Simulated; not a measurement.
# GeSe: zone-centre modes as displacements

GeSe (space group Pnma, No. 62), with a = 10.605 Å, b = 3.827 Å and c = 4.211 Å. Drawn are two of the zone-centre modes. The arrows give direction and relative size of each atom's displacement. Modes computed with LDA by linear response, at the computed lattice constants.

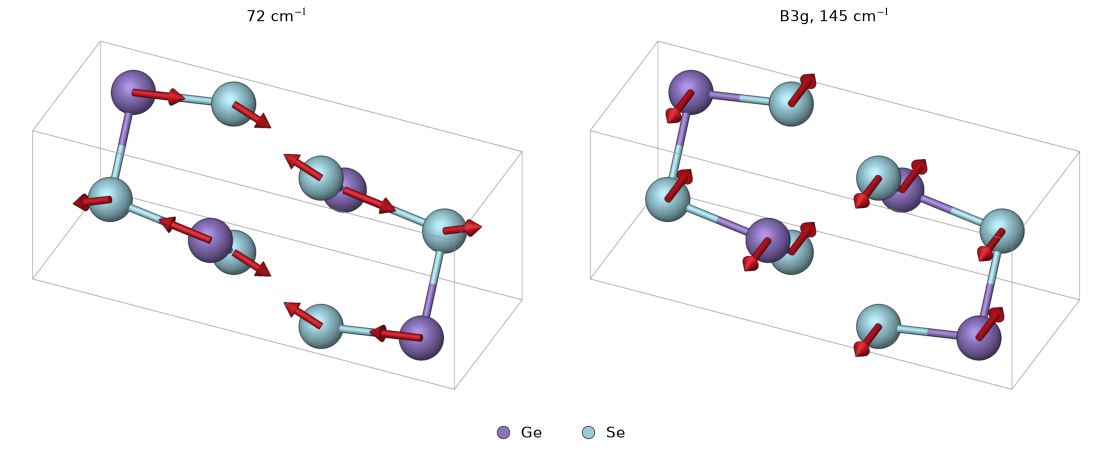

- The mode at 72 cm⁻¹: Ge has 60 % of the kinetic energy.
- The B3g mode at 145 cm⁻¹: Se has 51 % of the kinetic energy.

Cost of the run (DFPT phonons, LDA, GeSe, 8 atoms, k-mesh 4×8×8, cutoff 420 eV): 13 s of wall time on 1 × NVIDIA GB200 with 16 threads of Arm Neoverse V2, shared host.
